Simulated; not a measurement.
**Lattice dynamics of Ru (P6_3/mmc, 2 atoms in the cell)**

How does Ru (P6_3/mmc, 2 atoms in the cell) vibrate, and is this structure a minimum?

Calculated with an electronic-structure code; DFT PBEsol, scalar-relativistic, plane waves, PAW; PAW set soft_1.

## (1) The starting structure

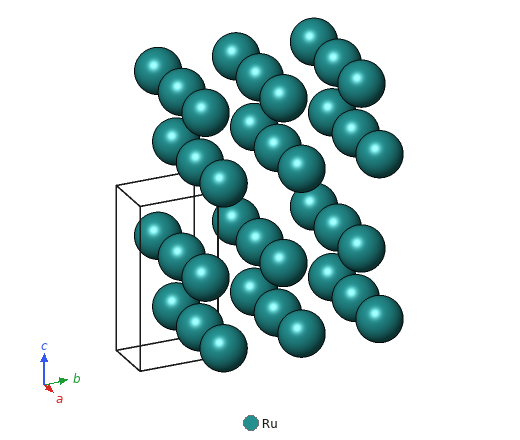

Start, viewed slightly off an axis; ruthenium teal. 3×3×2 cells are drawn.

## (2) Relaxation

Harmonic phonons are second derivatives at a point where the forces vanish, and they are wanted at zero stress, so atoms and cell are relaxed first.

File input.yaml:

```yaml
crystal:
  lattice:
    - [2.7058, 0.0, 0.0]
    - [-1.3529, 2.3432915376, 0.0]
    - [0.0, 0.0, 4.2819]
  atoms:
    - { symbol: Ru, position: [0.3333333333, 0.6666666667, 0.25] }
    - { symbol: Ru, position: [0.6666666667, 0.3333333333, 0.75] }
kpoints:
  mp_grid: { grid: [21, 21, 12] }
hamiltonian:
  xc: pbesol
  pseudopotentials: { kind: paw, paw: { folder: soft_1 }, xc_functional: pbe }
scf:
  occupations: { method: gaussian, width: 0.1 }
output:
  forces: true
  stress: true
  eigenvalues: true
relax:
  adjacent_minimum: "off"
  f_tol: 0.005
  max_steps: 80
  cell: { stress_tol: 0.05 }
```

Started as:

```sh
$ dft run input.yaml --threads 4 --pin off --max-ram 15360MiB --backend cpu --events-out ev --progress --plain --runs-dir out
```

Numbers of over 12 decimals in the logs are rounded to 6 here.

Log:

```text
Engine: dft, aarch64-unknown-linux-gnu
Pseudopotentials: kind: paw
Pseudopotential: Ru, paw, valence charge 16, recommended cutoff 420 eV (normal), soft_1/Ru.paw
Functional definition: PBEsol
  exchange = pbesol_x
  correlation = pbesol_c
Crystal: 2 atoms, lattice volume = 27.149 Å³
Basis set: ecut = 420 eV, 537 PW (Γ), exchange–correlation on 40×40×60 points (8 copies of the dense FFT grid, shifted against one another)
Bands: 20, of which v1, the nominal top of the filled ones, is band 16 counted from 1 (15 counted from 0)
Symmetry: 24 space group operations
Space group: P63/mmc (ITA 194), of the structure as read, at distance tolerance 3.0e-5 Å
k-points: 336 of 5292
Non-local potential: Ru, projectors of the file, l = 0: 3, l = 1: 2, l = 2: 2, l = 3: 1
PAW form: soft (Blöchl's): semilocal exchange-correlation on the pseudo side does not see the compensation charge
PAW frozen core: Ru, regenerated for the run's functional, and the local potential with it (the file was generated under x = pbe(κ = 0.804, μ = 0.219515), c = pbe(β = 0.066725))
PAW one-centre angular grid: Ru, 590 points (default); XC on 64 Gauss nodes
Initial density: superposition of atomic densities (chi_scale 0.1, normalization cell)
Initial wavefunctions: pseudopotential atomic-orbital guess
Functional: x = pbesol(κ = 0.804, μ = 0.123457), c = pbesol(β = 0.046)
SCF iter   1: F=—  HF=-11634.583914 eV  |F-HF|=—  |Δ(HF+E_count)|=         —  Δρ=1.31e-1  dr2=4.48e0  ethr=3.10e-3  ⟨swp⟩=5.0  Hψ=26235  notcnv=0
preconditioner: auto → none  [metal: Δε(μ)=0.006 eV  Ē_g=6.224 eV  σ=0.100 eV  W_gap=0.03  n_scr=8 (ndim 8)  ℏωp=28.5 eV  f_vac=0.000  D(μ)=1.64/eV (n_scr^D=22)  sad-step TF]
SCF iter   2: F=—  HF=-11633.499753 eV  |F-HF|=—  |Δ(HF+E_count)|=    1.08e0  Δρ=7.01e-2  dr2=1.27e0  ethr=3.10e-3  ⟨swp⟩=2.3  Hψ=13566  notcnv=0  defer=71
SCF iter   3: F=—  HF=-11633.086301 eV  |F-HF|=—  |Δ(HF+E_count)|=   4.13e-1  Δρ=4.01e-3  dr2=1.64e-3  ethr=3.10e-3  ⟨swp⟩=2.0  Hψ=10555  notcnv=0  defer=71
SCF iter   4: F=—  HF=-11633.087887 eV  |F-HF|=—  |Δ(HF+E_count)|=   1.59e-3  Δρ=3.25e-4  dr2=6.31e-6  ethr=5.13e-6  ⟨swp⟩=2.4  Hψ=15015  notcnv=0  defer=68
SCF iter   5: F=—  HF=-11633.087887 eV  |F-HF|=—  |Δ(HF+E_count)|=   7.62e-7  Δρ=1.60e-4  dr2=4.73e-6  ethr=1.97e-8  ⟨swp⟩=2.0  Hψ=12098  notcnv=0  defer=68
SCF iter   6: F=—  HF=-11633.087885 eV  |F-HF|=—  |Δ(HF+E_count)|=   1.61e-6  Δρ=2.77e-5  dr2=1.12e-7  ethr=1.48e-8  ⟨swp⟩=2.9  Hψ=12046  notcnv=0  defer=68
SCF iter   7: F=-11633.087885 eV  HF=-11633.087885 eV  |F-HF|=7.06e-10  |Δ(HF+E_count)|=   4.53e-8  Δρ=3.45e-6  dr2=1.96e-9  ethr=3.13e-10  ⟨swp⟩=5.1  Hψ=22857  notcnv=0
SCF 1 converged in 7 iterations: F = -11633.087885 eV  dr2 = 1.96e-9
  greatest PAW one-centre occupation: 1.000 electrons in one spin orbital (limit 2), on the Ru atom at site 1 (counted from 0), in its partial waves of l = 0
relax step   1: F+E_penalty+E_count = -11633.08788494 eV  Δ(F+E_penalty+E_count) = +0.000e0 eV  max|allowed force component| = 5.089e-17 eV/Å  Δτ_max = 0.0000 Å  P = -6.280 GPa  Ω = 27.149 Å³  (7 SCF iters, dr2 threshold 1.00e-7 eV, accepted)
Crystal: 2 atoms, lattice volume = 26.086 Å³
Initial density: handed on by an earlier stage of this run
Initial wavefunctions: those handed on with the density
iter 1 solved again at ethr=6.44e-6 eV; its pass at ethr=3.10e-3 eV (dr2=2.06e-3 eV) is discarded
SCF iter   1: F=—  HF=-11633.086645 eV  |F-HF|=—  |Δ(HF+E_count)|=         —  Δρ=3.13e-3  dr2=1.61e-3  ethr=6.44e-6  ⟨swp⟩=1.0  Hψ=34864  notcnv=0
preconditioner: auto → none  [metal: Δε(μ)=0.003 eV  Ē_g=6.169 eV  σ=0.100 eV  W_gap=0.01  n_scr=8 (ndim 8)  ℏωp=29.1 eV  f_vac=0.000  D(μ)=1.68/eV (n_scr^D=22)]
SCF iter   2: F=—  HF=-11633.086423 eV  |F-HF|=—  |Δ(HF+E_count)|=   2.22e-4  Δρ=1.36e-3  dr2=1.67e-4  ethr=5.04e-6  ⟨swp⟩=2.0  Hψ=9026  notcnv=0
SCF iter   3: F=—  HF=-11633.086439 eV  |F-HF|=—  |Δ(HF+E_count)|=   1.64e-5  Δρ=3.01e-4  dr2=1.01e-5  ethr=5.21e-7  ⟨swp⟩=1.0  Hψ=6720  notcnv=0
iter 4 did not close the SCF: its close was put off for the readings that it lacked (scf_convergence_deferred on its scf_iter line)
SCF iter   4: F=-11633.086442 eV  HF=-11633.086442 eV  |F-HF|=2.26e-8  |Δ(HF+E_count)|=   2.88e-6  Δρ=2.78e-5  dr2=3.84e-8  ethr=3.17e-8  ⟨swp⟩=2.3  Hψ=10411  notcnv=0
iter 5 did not close the SCF: its close was put off for the readings that it lacked (scf_convergence_deferred on its scf_iter line)
SCF iter   5: F=-11633.086442 eV  HF=-11633.086442 eV  |F-HF|=1.93e-10  |Δ(HF+E_count)|=   4.77e-8  Δρ=1.44e-6  dr2=3.47e-10  ethr=1.20e-10  ⟨swp⟩=2.5  Hψ=12008  notcnv=0
SCF iter   6: F=-11633.086442 eV  HF=-11633.086442 eV  |F-HF|=1.82e-12  |Δ(HF+E_count)|=  1.11e-10  Δρ=2.46e-7  dr2=8.09e-12  ethr=1.08e-12  ⟨swp⟩=1.0  Hψ=19193  notcnv=0
SCF 2 converged in 6 iterations: F = -11633.086442 eV  dr2 = 8.09e-12
relax step   2: F+E_penalty+E_count = -11633.08644215 eV  Δ(F+E_penalty+E_count) = +1.443e-3 eV  max|allowed force component| = 1.087e-16 eV/Å  Δτ_max = 0.0000 Å  P = +7.802 GPa  Ω = 26.086 Å³  energy of the carried Pulay correction = +1.655e-3 eV  (6 SCF iters, dr2 threshold 2.00e-7 eV, rejected (line search))
Crystal: 2 atoms, lattice volume = 26.677 Å³
iter 1 solved again at ethr=1.43e-6 eV; its pass at ethr=3.10e-3 eV (dr2=4.59e-4 eV) is discarded
SCF iter   1: F=—  HF=-11633.098895 eV  |F-HF|=—  |Δ(HF+E_count)|=         —  Δρ=1.72e-3  dr2=4.98e-4  ethr=1.43e-6  ⟨swp⟩=1.1  Hψ=34559  notcnv=0
preconditioner: auto → none  [metal: Δε(μ)=0.002 eV  Ē_g=5.983 eV  σ=0.100 eV  W_gap=0.01  n_scr=8 (ndim 8)  ℏωp=28.8 eV  f_vac=0.000  D(μ)=1.73/eV (n_scr^D=22)]
SCF iter   2: F=—  HF=-11633.098834 eV  |F-HF|=—  |Δ(HF+E_count)|=   6.04e-5  Δρ=7.62e-4  dr2=5.37e-5  ethr=1.43e-6  ⟨swp⟩=2.0  Hψ=9097  notcnv=0
SCF iter   3: F=—  HF=-11633.098831 eV  |F-HF|=—  |Δ(HF+E_count)|=   3.31e-6  Δρ=1.65e-4  dr2=3.36e-6  ethr=1.68e-7  ⟨swp⟩=1.0  Hψ=6720  notcnv=0
SCF iter   4: F=—  HF=-11633.098832 eV  |F-HF|=—  |Δ(HF+E_count)|=   7.12e-7  Δρ=1.60e-5  dr2=1.29e-8  ethr=1.05e-8  ⟨swp⟩=2.1  Hψ=9509  notcnv=0
SCF iter   5: F=—  HF=-11633.098832 eV  |F-HF|=—  |Δ(HF+E_count)|=   1.59e-8  Δρ=7.14e-7  dr2=8.85e-11  ethr=4.03e-11  ⟨swp⟩=2.7  Hψ=12689  notcnv=0
SCF iter   6: F=-11633.098832 eV  HF=-11633.098832 eV  |F-HF|=3.64e-12  |Δ(HF+E_count)|=  1.82e-11  Δρ=1.44e-7  dr2=2.40e-12  ethr=1.00e-12  ⟨swp⟩=5.7  Hψ=28776  notcnv=0
SCF 3 converged in 6 iterations: F = -11633.098832 eV  dr2 = 2.40e-12
relax step   3: F+E_penalty+E_count = -11633.09883158 eV  Δ(F+E_penalty+E_count) = -1.095e-2 eV  max|allowed force component| = 2.082e-17 eV/Å  Δτ_max = 0.0000 Å  P = -0.415 GPa  Ω = 26.677 Å³  energy of the carried Pulay correction = +7.243e-4 eV  (6 SCF iters, accepted)
[...]
relax step   4: F+E_penalty+E_count = -11633.09892604 eV  Δ(F+E_penalty+E_count) = -9.446e-5 eV  max|allowed force component| = 3.701e-17 eV/Å  Δτ_max = 0.0000 Å  P = +0.017 GPa  Ω = 26.645 Å³  energy of the carried Pulay correction = +7.746e-4 eV  (6 SCF iters, dr2 threshold 2.00e-7 eV, accepted)
Basis set: ecut = 420 eV, 537 PW (Γ), exchange–correlation on 36×36×60 points (8 copies of the dense FFT grid, shifted against one another)
Initial wavefunctions: pseudopotential atomic-orbital guess (no wavefunctions were taken with the density)
iter 1 solved again at ethr=1.66e-8 eV; its pass at ethr=3.10e-3 eV (dr2=5.30e-6 eV) is discarded
SCF iter   1: F=—  HF=-11633.098216 eV  |F-HF|=—  |Δ(HF+E_count)|=         —  Δρ=3.36e-5  dr2=3.15e-8  ethr=1.66e-8  ⟨swp⟩=3.6  Hψ=48173  notcnv=0
preconditioner: auto → none  [metal: Δε(μ)=0.002 eV  Ē_g=5.995 eV  σ=0.100 eV  W_gap=0.01  n_scr=8 (ndim 8)  ℏωp=28.8 eV  f_vac=0.000  D(μ)=1.73/eV (n_scr^D=22)]
SCF iter   2: F=—  HF=-11633.098206 eV  |F-HF|=—  |Δ(HF+E_count)|=   1.03e-5  Δρ=1.64e-5  dr2=5.77e-9  ethr=9.84e-11  ⟨swp⟩=2.5  Hψ=12124  notcnv=0
SCF iter   3: F=—  HF=-11633.098206 eV  |F-HF|=—  |Δ(HF+E_count)|=   2.18e-8  Δρ=2.15e-6  dr2=2.20e-10  ethr=1.80e-11  ⟨swp⟩=3.0  Hψ=10945  notcnv=0
iter 4 did not close the SCF: its close was put off for the readings that it lacked (scf_convergence_deferred on its scf_iter line)
SCF iter   4: F=-11633.098206 eV  HF=-11633.098206 eV  |F-HF|=0.00e0  |Δ(HF+E_count)|=  3.51e-10  Δρ=1.43e-7  dr2=9.92e-13  ethr=1.00e-12  ⟨swp⟩=2.5  Hψ=11263  notcnv=0
iter 5 did not close the SCF: its close was put off for the readings that it lacked (scf_convergence_deferred on its scf_iter line)
SCF iter   5: F=-11633.098206 eV  HF=-11633.098206 eV  |F-HF|=0.00e0  |Δ(HF+E_count)|=    0.00e0  Δρ=3.10e-8  dr2=1.60e-13  ethr=1.00e-12  ⟨swp⟩=1.0  Hψ=6720  notcnv=0
iter 6 did not close the SCF: its close was put off for the readings that it lacked (scf_convergence_deferred on its scf_iter line)
SCF iter   6: F=-11633.098206 eV  HF=-11633.098206 eV  |F-HF|=3.64e-12  |Δ(HF+E_count)|=  1.82e-12  Δρ=6.19e-9  dr2=2.96e-15  ethr=1.00e-12  ⟨swp⟩=1.0  Hψ=6720  notcnv=0
iter 7 did not close the SCF: its close was put off for the readings that it lacked (scf_convergence_deferred on its scf_iter line)
SCF iter   7: F=-11633.098206 eV  HF=-11633.098206 eV  |F-HF|=0.00e0  |Δ(HF+E_count)|=  3.64e-12  Δρ=1.77e-9  dr2=4.19e-16  ethr=1.00e-12  ⟨swp⟩=1.0  Hψ=6720  notcnv=0
SCF iter   8: F=-11633.098206 eV  HF=-11633.098206 eV  |F-HF|=3.64e-12  |Δ(HF+E_count)|=  7.28e-12  Δρ=1.85e-10  dr2=2.72e-18  ethr=1.00e-12  ⟨swp⟩=1.9  Hψ=16141  notcnv=0
SCF 5 converged in 8 iterations: F = -11633.098206 eV  dr2 = 2.72e-18
relax step   5: F+E_penalty+E_count = -11633.09820614 eV  Δ(F+E_penalty+E_count) = +7.199e-4 eV  max|allowed force component| = 3.469e-17 eV/Å  Δτ_max = 0.0000 Å  P = -0.006 GPa  Ω = 26.645 Å³  stress off target by 8.25e-3 GPa  SCF on the basis re-selected at this cell (its energy is not comparable with the rows above)  (8 SCF iters)
basis re-selected at this cell: Δ(F+E_penalty+E_count) = +7.199e-4 eV, ΔP = -0.022 GPa vs the last step (what re-selecting the basis moved, of the pressure what is left beyond the Pulay correction that the steps carried, after the strain that the cell walked since its last selection, with what the two solves' SCF thresholds leave and, on support functions, any second-order correction that the steps lacked; it is no measure of the basis error at this ecutwfc). The dense FFT grid was sized anew with the basis: this SCF ran on 18×18×30 points, the steps before it on 20×20×30, so part of this shift can come from that change (see relax.cell in the input reference). [rest of the remark cut]
SCF converged after 8 iterations
Free energy (F): -11633.098206 eV
Harris-Foulkes:  -11633.098206 eV  (|F-HF|=3.64e-12)
Internal energy: -11633.089548 eV  (E = F + TS)
E sigma→0 (E₀):  -11633.093877 eV
Entropy (-TS):   -0.008658 eV (-4.329 meV/atom)
Fermi energy:    23.735533 eV
--- Per-component energies (eV) ---
  E_band       = -100.833094
  E_kinetic    = 921.615018
  E_local      = -2501.132396  (includes V_loc(G=0)·N_el)
  E_nonlocal   = 828.463487
  E_hartree    = 826.769233
  E_xc         = -338.989490
  E_vxc        = -430.099894  (∫ρ·V_xc dr)
  E_paw        = -6879.973283  (= ΣΔE_a)
  E_vpaw       = -573.218949  (= ΣTr[D̂ρ^β])
  E_aug_tail   = 0.001174  (compensation charges beyond the density's cutoff)
  E_ewald      = -4490.349884
  E_core_change = 0.506593  (= ΣΔE_core)
  E_smearing   = -0.008658  (= −TS)
  E_closure    = 0.000000  (closes the sum)
  Σ components = -11633.098206   (vs F -11633.098206, Δ=0.00e0)
--- Forces (eV/Å), atoms counted from 1 ---
  atom   1  Ru    -0.00000000     0.00000000     0.00000000
  atom   2  Ru    -0.00000000    -0.00000000     0.00000000
  max |Σ_I F_I| component: 9.25e-18 eV/Å
--- Stress (GPa, compression-positive) ---
       -0.004766      -0.000000       0.000000
       -0.000000      -0.004766      -0.000000
        0.000000      -0.000000      -0.008251
  P = ⅓ Tr σ = -0.0059 GPa (-0.059 kbar)
--- Band table (eV; the first three rows and the last of 336) ---
  k-point 0: bands = [... 12 lower, 21.2457, 21.7504, 21.7504, 22.2724, 22.2724, 24.9525, 24.9525, 25.0040]
  k-point 1: bands = [... 12 lower, 21.2045, 21.7010, 21.7010, 22.3897, 22.3897, 24.7339, 24.9594, 24.9594]
  k-point 2: bands = [... 12 lower, 21.0903, 21.5669, 21.5669, 22.6848, 22.6848, 24.0386, 24.9637, 24.9637]
  k-point 335: bands = [... 12 lower, 20.9252, 20.9252, 22.4999, 22.4999, 24.9907, 24.9907, 32.2899, 32.2899]
--- Relaxed structure (4 steps of the walk, 3 accepted, 1 SCFs on fresh bases) ---
  F+E_penalty+E_count = -11633.09820614 eV   max|allowed force component| = 3.469e-17 eV/Å   (the final SCF, on the basis selected at the relaxed cell)
  cell:  # Å, volume = 26.6447 Å³
    - [2.691169, 0, 0.0]
    - [-1.345585, 2.330621, -5.764542393166739e-19]
    - [0.0, -1.0533556613613777e-18, 4.248127]
  atoms:
    - { symbol: Ru, position: [0.333333, 0.666667, 0.25] }
    - { symbol: Ru, position: [0.666667, 0.333333, 0.75] }
```

Elapsed: 11 s, on 4 threads of Arm Neoverse V2, shared host; peak memory 0.45 GiB; 43 s of CPU time.

The steps of the relaxation:

| step | energy less that of the first step (eV) | largest force component (eV/Å) | pressure (GPa) | volume (Å³) |
| --- | --- | --- | --- | --- |
| 1 | 0.0000 | 0.0000 | -6.28 | 27.15 |
| 2 | 0.0014 | 0.0000 | 7.80 | 26.09 |
| 3 | -0.0109 | 0.0000 | -0.42 | 26.68 |
| 4 | -0.0110 | 0.0000 | 0.02 | 26.64 |
| 5* | -0.0103 | 0.0000 | -0.01 | 26.64 |

Relaxation steps marked * repeat the geometry before them on a plane-wave basis chosen anew for their cell, so energy and pressure can jump there. Relaxation step 2 was tried and not accepted.

Forces are held to the 24 operations that the run works with; a distortion that breaks them can't arise in this run.

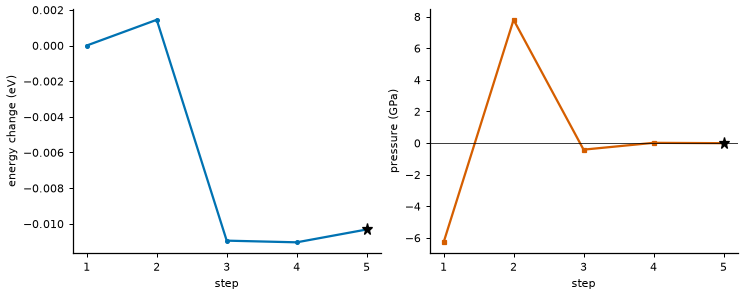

Energy and pressure along the relaxation. Stars mark steps on a basis chosen anew.

| conventional cell, symmetrised | before | after | change |
| --- | --- | --- | --- |
| a (Å) | 2.706 | 2.691 | -0.5 % |
| b (Å) | 2.706 | 2.691 | -0.5 % |
| c (Å) | 4.282 | 4.248 | -0.8 % |
| volume (Å³/atom) | 13.57 | 13.32 | -1.9 % |

Final coordinates:

```
Ru
1.0
     2.69117    0.00000    0.00000
    -1.34558    2.33062    0.00000
     0.00000    0.00000    4.24813
Ru
2
Direct
  0.33333 0.66667 0.25000
  0.66667 0.33333 0.75000
```

Numbers from this step:

* pressure: -0.005928 GPa
* volume per atom: 13.32 Å³
* gap on the k-mesh: 0 eV

In this step the volume went from 13.57 to 13.32 Å³/atom.

## (3) Relaxing to small forces for the phonons

Phonons need a cell at rest on their own settings, so the relaxation is repeated with tight tolerances on forces and stress, using the mesh and the filling of the phonon run that follows.

input.yaml, the sections that differ from step 2:

```yaml
crystal:
  lattice:
    - [2.6911690491, 0.0, 0.0]
    - [-1.3455845246, 2.3306207624, 0.0]
    - [0.0, 0.0, 4.2481266197]
  atoms:
    - { symbol: Ru, position: [0.3333333333, 0.6666666667, 0.25] }
    - { symbol: Ru, position: [0.6666666667, 0.3333333333, 0.75] }
scf:
  occupations: { method: methfessel_paxton, width: 0.2 }
relax:
  adjacent_minimum: "off"
  f_tol: 0.001
  max_steps: 60
  cell: { stress_tol: 0.01 }
# kpoints, hamiltonian, output: as in step 2
```

Log:

```text
[...]
Crystal: 2 atoms, lattice volume = 26.645 Å³
Basis set: ecut = 420 eV, 537 PW (Γ), exchange–correlation on 36×36×60 points (8 copies of the dense FFT grid, shifted against one another)
Bands: 20, of which v1, the nominal top of the filled ones, is band 16 counted from 1 (15 counted from 0)
Symmetry: 24 space group operations
[...]
k-points: 336 of 5292
[...]
k-point 335: bands = [... 12 lower, 20.9272, 20.9272, 22.5023, 22.5023, 24.9933, 24.9933, 32.2929, 32.2929]
--- Relaxed structure (3 steps of the walk, 3 accepted, 1 SCFs on fresh bases) ---
[...]
cell:  # Å, volume = 26.6422 Å³
    - [2.691193, 2.8867701363193824e-11, 0.0]
    - [-1.345596, 2.330641, 0.0]
    - [0.0, 0.0, 4.247657]
  atoms:
    - { symbol: Ru, position: [0.333333, 0.666667, 0.25] }
    - { symbol: Ru, position: [0.666667, 0.333333, 0.750000] }
[key lines of the parts left out:]
SCF converged after 4 iterations
Free energy (F): -11633.094392 eV
Fermi energy:    23.739073 eV
P = ⅓ Tr σ = -0.0005 GPa (-0.005 kbar)
```

The job ended after 7.8 s (4 threads; peak memory 0.44 GiB; 29 s of CPU time).

Little changed from the start: no atom moved by 0.005 Å and no cell edge by 0.1 %.

Numbers from this step:

* pressure: -5.33e-4 GPa

The forces vanish by symmetry and the pressure is -0.001 GPa, within the tolerances set. The cell now holds 13.32 Å³/atom.

[end of part 1 of 2]

[Logs are printed without paths, hosts, clocks, repeated set-up lines and the standing remarks that a program may print on its own settings, such as how far it seeks lower states.]

[Hosts, paths, dates, database ids (printed as entryN), source tags and the programs' standing remarks are cut or masked in the printed files.]
